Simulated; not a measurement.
# Single-point calculation, with input and output: LiHf$_{4}$O$_{8}$ (charge +1)

- system: LiHf$_{4}$O$_{8}$ (defect cell, 13 atoms in the cell, total charge +1)
- method: DFT PBE, scalar-relativistic, plane waves, PAW, PAW set soft_1, no spin polarisation

The structure derives from a Materials Project entry. Figures and captions count atoms from 1; the log counts them from 0 in places.

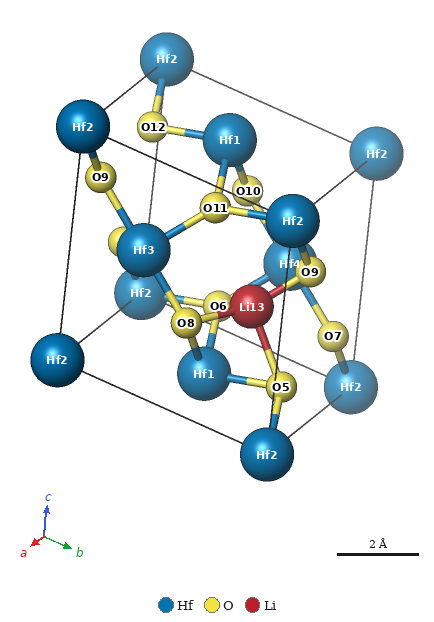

*The input geometry (ball-and-stick view of the cell of the calculation, seen slightly off an axis; atoms are numbered from 1 in the order of the input).*

Input file
```yaml
crystal:
  lattice:
    - [0.0, 4.881294654, 3.2380276089]
    - [0.0, -4.881294654, 3.2380276089]
    - [4.881294654, 0.0, -3.2380276089]
  atoms:
    - { symbol: Hf, position: [0.5, 0.5, 0.0] }
    - { symbol: Hf, position: [0.0, 0.0, 0.0] }
    - { symbol: Hf, position: [0.75, 0.25, 0.5] }
    - { symbol: Hf, position: [0.25, 0.75, 0.5] }
    - { symbol: O, position: [0.75, 0.9448368016, 0.1948368016] }
    - { symbol: O, position: [0.25, 0.4448368016, 0.1948368016] }
    - { symbol: O, position: [0.3051631984, 0.0, 0.3051631984] }
    - { symbol: O, position: [0.8051631984, 0.5, 0.3051631984] }
    - { symbol: O, position: [0.6948368016, 0.0, 0.6948368016] }
    - { symbol: O, position: [0.1948368016, 0.5, 0.6948368016] }
    - { symbol: O, position: [0.75, 0.5551631984, 0.8051631984] }
    - { symbol: O, position: [0.25, 0.0551631984, 0.8051631984] }
    - { symbol: Li, position: [0.6948368016, -0.25, 0.4448368016] }
total_charge: 1
basis:
  ecutwfc: 420
kpoints:
  mp_grid: { grid: [4, 4, 4] }
hamiltonian:
  xc: pbe
  pseudopotentials: { kind: paw, paw: { folder: soft_1 } }
scf:
  occupations: { method: gaussian, width: 0.05 }
output:
  forces: true
  stress: true
  eigenvalues: true
  write_density: true
  write_potential: true
  elf: true
  volumetric_format: npy
```

Launched with:
```bash
dft run input.yaml --threads 4 --pin off --max-ram 8192MiB --backend cpu --events-out ev --progress --plain --runs-dir out
```

The program's output
```
Engine: dft, aarch64-unknown-linux-gnu
Pseudopotentials: kind: paw
Pseudopotential: Hf, paw, valence charge 26, recommended cutoff 420 eV (normal), [file]
Pseudopotential: O, paw, valence charge 6, recommended cutoff 420 eV (normal), [file]
Pseudopotential: Li, paw, valence charge 3, recommended cutoff 420 eV (normal), [file]
Functional definition: PBE
  parameter kappa = 0.804
  parameter beta = 0.06672455060314922
  exchange = pbe_x(kappa = kappa, mu = beta*pi^2/3)
  correlation = pbe_c(beta = beta)
Crystal: 13 atoms, lattice volume = 154.305 Å³
Basis set: ecut = 420 eV, 3007 PW (Γ), exchange–correlation on 80×80×80 points (8 copies of the dense FFT grid, shifted against one another)
Bands: 93, of which v1, the nominal top of the filled ones, is band 77 counted from 1 (76 counted from 0)
Symmetry: 2 space group operations
Space group: Cm (ITA 8), of the structure as read, at distance tolerance 5.4e-5 Å
k-points: 24 of 64 (time reversal used)
Non-local potential: Hf, projectors of the file, l = 0: 3, l = 1: 2, l = 2: 2, l = 3: 3
Non-local potential: O, projectors of the file, l = 0: 2, l = 1: 2, l = 2: 1
Non-local potential: Li, projectors of the file, l = 0: 3, l = 1: 2, l = 2: 1
PAW form: soft (Blöchl's): semilocal exchange-correlation on the pseudo side does not see the compensation charge
PAW one-centre angular grid: Hf, 590 points (default); XC on 64 Gauss nodes
PAW one-centre angular grid: O, 110 points (default); XC on 64 Gauss nodes
PAW one-centre angular grid: Li, 110 points (default); XC on 96 Gauss nodes
Initial density: superposition of atomic densities (chi_scale 0.1, normalization cell, long waves kept (reshape's long-wave potential 0.01 eV rms))
Initial wavefunctions: pseudopotential atomic-orbital guess
Functional: x = pbe(κ = 0.804, μ = 0.2195149727645171), c = pbe(β = 0.06672455060314922)
SCF iter   1: F=—  HF=-67676.815461 eV  |F-HF|=—  |Δ(HF+E_count)|=         —  Δρ=1.26e-1  dr2=2.34e1  ethr=3.10e-3  ⟨swp⟩=5.7  Hψ=7318  notcnv=0  defer=12
preconditioner: auto → Resta (q_TF=auto, 2.727 Å⁻¹)  ε∞=4.3  [insulator: Δε(μ)=2.073 eV  Ē_g=19.731 eV  σ=0.050 eV  W_gap=1.00  n_scr=54 (ndim 8)  ℏωp=35.9 eV  f_vac=0.005  D(μ)=0.00/eV (n_scr^D=0)  ε∞_Penn≈4.3]
SCF iter   2: F=—  HF=-67670.068954 eV  |F-HF|=—  |Δ(HF+E_count)|=    6.75e0  Δρ=5.31e-2  dr2=5.11e0  ethr=3.10e-3  ⟨swp⟩=3.0  Hψ=4673  notcnv=0  defer=255
SCF iter   3: F=—  HF=-67668.184255 eV  |F-HF|=—  |Δ(HF+E_count)|=    1.88e0  Δρ=1.91e-2  dr2=7.62e-1  ethr=3.10e-3  ⟨swp⟩=2.4  Hψ=3377  notcnv=0  defer=255
SCF iter   4: F=—  HF=-67667.857097 eV  |F-HF|=—  |Δ(HF+E_count)|=   3.27e-1  Δρ=1.06e-2  dr2=1.35e-1  ethr=4.95e-4  ⟨swp⟩=2.9  Hψ=4614  notcnv=0  defer=261
SCF iter   5: F=—  HF=-67667.938373 eV  |F-HF|=—  |Δ(HF+E_count)|=   8.13e-2  Δρ=4.45e-3  dr2=2.95e-2  ethr=8.75e-5  ⟨swp⟩=2.1  Hψ=3395  notcnv=0  defer=261
SCF iter   6: F=—  HF=-67667.931210 eV  |F-HF|=—  |Δ(HF+E_count)|=   7.16e-3  Δρ=1.32e-3  dr2=2.27e-3  ethr=1.92e-5  ⟨swp⟩=2.0  Hψ=3764  notcnv=0  defer=261
SCF iter   7: F=—  HF=-67667.933870 eV  |F-HF|=—  |Δ(HF+E_count)|=   2.66e-3  Δρ=5.92e-4  dr2=3.93e-4  ethr=1.47e-6  ⟨swp⟩=2.0  Hψ=3798  notcnv=0  defer=261
SCF iter   8: F=—  HF=-67667.933995 eV  |F-HF|=—  |Δ(HF+E_count)|=   1.25e-4  Δρ=3.09e-4  dr2=1.11e-4  ethr=2.55e-7  ⟨swp⟩=3.0  Hψ=3965  notcnv=0  defer=261
SCF iter   9: F=—  HF=-67667.933960 eV  |F-HF|=—  |Δ(HF+E_count)|=   3.49e-5  Δρ=8.88e-5  dr2=1.21e-5  ethr=7.23e-8  ⟨swp⟩=2.6  Hψ=3856  notcnv=0  defer=261
SCF iter  10: F=—  HF=-67667.933891 eV  |F-HF|=—  |Δ(HF+E_count)|=   6.88e-5  Δρ=1.89e-5  dr2=5.28e-7  ethr=7.87e-9  ⟨swp⟩=2.1  Hψ=3698  notcnv=0  defer=261
SCF iter  11: F=-67667.933891 eV  HF=-67667.933891 eV  |F-HF|=2.21e-8  |Δ(HF+E_count)|=   3.59e-7  Δρ=5.44e-6  dr2=3.84e-8  ethr=6.49e-11  ⟨swp⟩=20.8  Hψ=22946  notcnv=0
SCF 1 converged in 11 iterations: F = -67667.933891 eV  dr2 = 3.84e-8
  greatest PAW one-centre occupation: 1.000 electrons in one spin orbital (limit 2), on the Li atom at site 12 (counted from 0), in its partial waves of l = 0
```

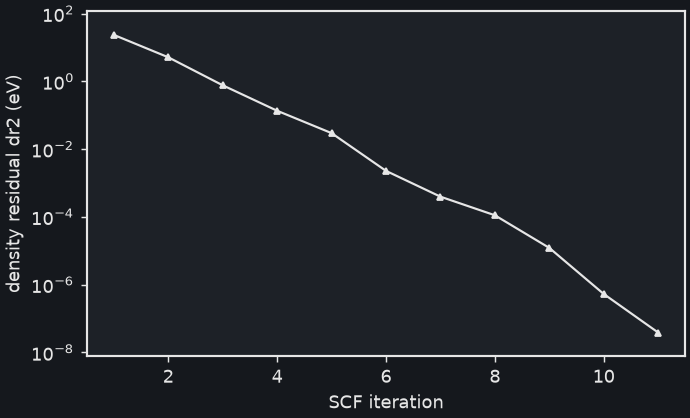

*Convergence of the self-consistent field: density residual dr2 against the SCF iteration.*

The residual falls at every step.

```
SCF converged after 11 iterations
Free energy (F): -67667.933891 eV
Harris-Foulkes:  -67667.933891 eV  (|F-HF|=2.21e-8)
Internal energy: -67667.933891 eV  (E = F + TS)
E sigma→0 (E₀):  -67667.933891 eV
Fermi energy:    13.347377 eV
--- Per-component energies (eV) ---
  E_band       = -473.758202
  E_kinetic    = 2969.633630
  E_local      = -31045.522399  (includes V_loc(G=0)·N_el)
  E_nonlocal   = 654.931260
  E_hartree    = 14655.569307
  E_xc         = -1637.785806
  E_vxc        = -1748.471226  (∫ρ·V_xc dr)
  E_paw        = -32124.505927  (= ΣΔE_a)
  E_vpaw       = -615.470801  (= ΣTr[D̂ρ^β])
  E_aug_tail   = 0.006416  (compensation charges beyond the density's cutoff)
  E_ewald      = -21140.260374
  E_smearing   = -0.000000  (= −TS)
  E_closure    = 0.000000  (closes the sum)
  E_deformation_potential = 20.970964  (in the stress; not in F)
  Σ components = -67667.933891   (vs F -67667.933891, Δ=0.00e0)
--- Forces (eV/Å), atoms counted from 1 ---
  atom   1  Hf    -4.82127418     0.28103578     0.00000000
  atom   2  Hf     1.53834673     1.02018213     0.00000000
  atom   3  Hf     0.28307333    -0.81851516     0.56844635
  atom   4  Hf     0.28307333    -0.81851516    -0.56844635
  atom   5  O      0.67528614     0.19525278    -0.90406394
  atom   6  O      0.67528614     0.19525278     0.90406394
  atom   7  O      0.03992748     0.06803975     0.00000000
  atom   8  O      0.06814349    -0.60519550     0.00000000
  atom   9  O      0.14947573    -0.01073047     0.00000000
  atom  10  O     -0.02628414     0.04812839     0.00000000
  atom  11  O     -0.22907473    -0.23936551     0.29726960
  atom  12  O     -0.22907473    -0.23936551    -0.29726960
  atom  13  Li     1.59302191     0.92375791     0.00000000
  max |Σ_I F_I| component: 7.35e-5 eV/Å
--- Stress (GPa, compression-positive) ---
       15.286232      -2.636434       0.000000
       -2.636523       9.350503       0.000000
        0.000000       0.000000       5.617927
  P = ⅓ Tr σ = 10.0849 GPa (100.849 kbar)
--- Band table (eV; the first three rows and the last of 24) ---
  k-point 0: bands = ["-49.0869", "-49.0212", "-48.9884", "-48.9702", "-32.7249", "-18.0935", "-18.0907", "-18.0396", "-17.8972", "-17.8117", "-17.7206", "-17.7153", "-17.6635", "-17.6543", "-17.6504", "-17.5386", "-17.4589", "-6.2659", "-5.6169", "-5.1856", "-5.1500", "-4.8976", "-4.6798", "-4.3983", "-4.1639", "1.0548", "1.0667", "1.0723", "1.0932", "1.0962", "1.1177", "1.1257", "1.1314", "1.1395", "1.1421", "1.1555", "1.1632", "1.1729", "1.1739", "1.1770", "1.1806", "1.1812", "1.1824", "1.1866", "1.1933", "1.1977", "1.2041", "1.2067", "1.2360", "1.2366", "1.2419", "1.2834", "1.3001", "5.9566", "6.5268", "7.1246", "7.1761", "7.2193", "7.4003", "7.6686", "7.8813", "8.0067", "8.2897", "8.4885", "8.9748", "9.3861", "9.4034", "9.5783", "9.7694", "10.1871", "10.2723", "10.5603", "10.6253", "10.9651", "11.0671", "11.0684", "11.4445", "15.2502", "15.5601", "16.0752", "16.4374", "16.4761", "16.9223", "16.9759", "17.0834", "17.1584", "17.5279", "17.6743", "17.8367", "19.0221", "19.4986", "19.8569", "20.6353"]
  k-point 1: bands = ["-49.0868", "-49.0211", "-48.9886", "-48.9702", "-32.7250", "-18.1089", "-18.1041", "-18.0212", "-17.8686", "-17.8027", "-17.7090", "-17.7078", "-17.6903", "-17.6780", "-17.6484", "-17.5346", "-17.4629", "-6.1057", "-5.6045", "-5.3530", "-5.2041", "-4.8823", "-4.5594", "-4.5028", "-4.1870", "1.0556", "1.0662", "1.0725", "1.0971", "1.0995", "1.1212", "1.1241", "1.1312", "1.1396", "1.1466", "1.1561", "1.1598", "1.1667", "1.1669", "1.1783", "1.1792", "1.1814", "1.1833", "1.1918", "1.1935", "1.1968", "1.2033", "1.2082", "1.2359", "1.2394", "1.2501", "1.2541", "1.2791", "6.4065", "6.8529", "6.9160", "6.9229", "7.4914", "7.7955", "7.8388", "7.9215", "8.0239", "8.4848", "8.5625", "8.8454", "9.2247", "9.4499", "9.5521", "9.7821", "9.7907", "10.0537", "10.2502", "10.3879", "10.3896", "10.7914", "10.8240", "11.2472", "15.4511", "15.7467", "15.8040", "15.9289", "16.8017", "17.1861", "17.2074", "17.3332", "17.6071", "17.9155", "17.9578", "18.2921", "18.5771", "19.8585", "20.1254", "20.5160"]
  k-point 2: bands = ["-49.0868", "-49.0211", "-48.9887", "-48.9702", "-32.7250", "-18.1230", "-18.1171", "-18.0010", "-17.8009", "-17.7908", "-17.7707", "-17.7185", "-17.6976", "-17.6799", "-17.6410", "-17.5301", "-17.4673", "-5.9204", "-5.5471", "-5.4688", "-5.1428", "-5.0812", "-4.7298", "-4.3772", "-4.1708", "1.0565", "1.0657", "1.0727", "1.0981", "1.1045", "1.1222", "1.1266", "1.1324", "1.1405", "1.1549", "1.1597", "1.1633", "1.1642", "1.1699", "1.1751", "1.1765", "1.1771", "1.1829", "1.1884", "1.1925", "1.1942", "1.2027", "1.2088", "1.2131", "1.2256", "1.2351", "1.2668", "1.2768", "6.7891", "6.7959", "7.0471", "7.2672", "7.8748", "7.9263", "7.9472", "8.1062", "8.2186", "8.5161", "8.6027", "8.7863", "8.9266", "9.1230", "9.4308", "9.5452", "9.6525", "9.7413", "10.0086", "10.0183", "10.0966", "10.5809", "10.7383", "10.9714", "15.4448", "15.5829", "15.6025", "16.0375", "17.4333", "17.4784", "17.4959", "17.5789", "17.7477", "17.7735", "18.1773", "18.1850", "19.7238", "19.7627", "20.3317", "20.4420"]
  k-point 23: bands = ["-49.0867", "-49.0211", "-48.9887", "-48.9703", "-32.7252", "-18.0965", "-18.0949", "-18.0384", "-17.9040", "-17.8259", "-17.7166", "-17.7119", "-17.6763", "-17.6514", "-17.6209", "-17.5299", "-17.4674", "-6.0671", "-5.7563", "-5.1528", "-5.1220", "-4.8845", "-4.7324", "-4.4563", "-4.2258", "1.0546", "1.0654", "1.0720", "1.0936", "1.0977", "1.1189", "1.1248", "1.1327", "1.1384", "1.1499", "1.1526", "1.1606", "1.1727", "1.1749", "1.1757", "1.1810", "1.1820", "1.1853", "1.1875", "1.1929", "1.1957", "1.2034", "1.2069", "1.2341", "1.2360", "1.2430", "1.2655", "1.2829", "6.1635", "6.2855", "7.2641", "7.3786", "7.7594", "7.9698", "8.0004", "8.1186", "8.2455", "8.3038", "8.8036", "9.1133", "9.2174", "9.3014", "9.3837", "9.4212", "9.6529", "9.6646", "10.0900", "10.2792", "10.4723", "10.5983", "10.6322", "10.6612", "15.3529", "15.6334", "16.6840", "16.7665", "16.9581", "17.0908", "17.2211", "17.3715", "17.4734", "17.4969", "17.6348", "17.9547", "19.3979", "19.5182", "20.7826", "20.8076"]
```

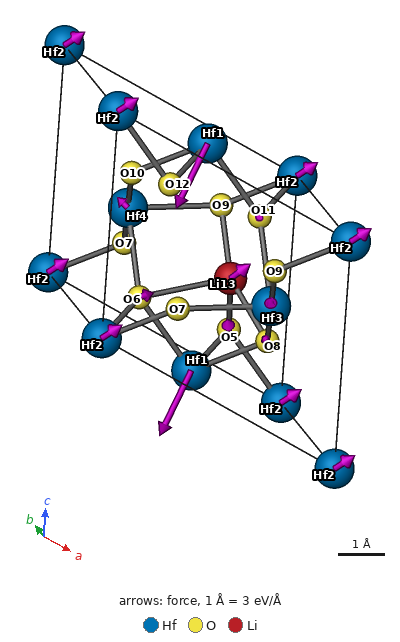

*Forces on the atoms as pink arrows (ball-and-stick view of the cell of the calculation, seen slightly off an axis; atoms are numbered from 1 in the order of the input); the smallest are left out.*

The largest act on Hf1 (4.83 eV/Å); Hf2 (1.85 eV/Å); Li13 (1.84 eV/Å). The geometry is not a stationary point of this energy.

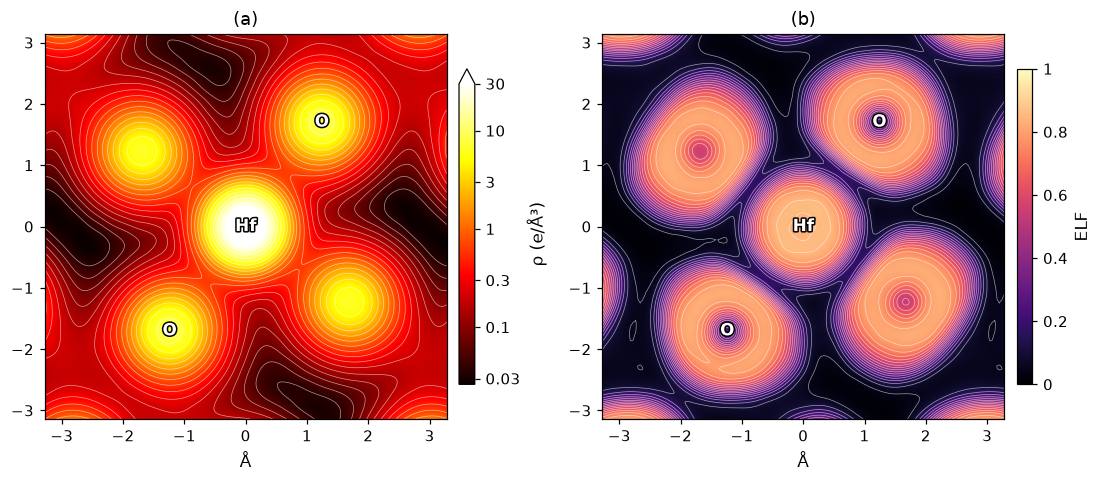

*(a) valence charge density (pseudo); (b) ELF on the (010) plane of the calculation cell.*

Hf–O (2.11 Å): ρ at the midpoint is about 0.65 e/Å³; the ELF peaks at about 0.85 in the valence shell of O, 0.6 Å from its nucleus, and drops to about 0.20 between the two atoms. Away from the nuclei the density in this plane falls to 0.03 e/Å³ at its lowest. The strong features right at Hf lie inside the PAW spheres (semicore, d or f shells) and say nothing about bonding. Core electrons are frozen (PAW), so the fields are smoothed inside the atomic spheres.

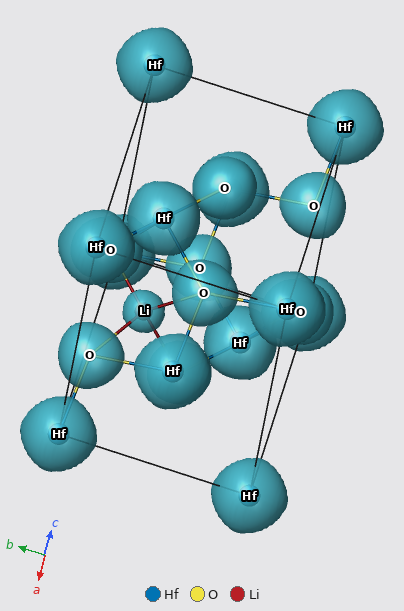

*Isosurface of the valence charge density (pseudo) at 0.8 e/Å³ (cyan), seen at an oblique angle. Sticks mark near contacts. The outline is the calculation cell.*

At this value the density breaks into separate islands; it holds about 80 % of the electrons treated as valence (semicore included). It is pinched off along the Li–O (1.73 Å), Hf–O (2.10 Å) and Li–O (1.89 Å) contacts. On the grid the lowest density along these lines, outside the cores, is 0.51 e/Å³ (Li–O, 1.73 Å), 0.65 e/Å³ (Hf–O, 2.10 Å) and 0.37 e/Å³ (Li–O, 1.89 Å).

Key numbers

```tsv
quantity	value
outcome	converged
electrons treated	154
free energy	−67667.9339 eV
Fermi energy	13.347 eV
gap on the k-point mesh	3.81 eV
pressure	10.08 GPa
largest force (length of the vector)	4.829 eV/Å
hardware	4 threads of Arm Neoverse N1, 98 GiB of memory available, shared host
wall time	32 s (CPU time 2 min)
peak memory	0.71 GiB
```

Spin–orbit coupling is left out, which matters for Hf.
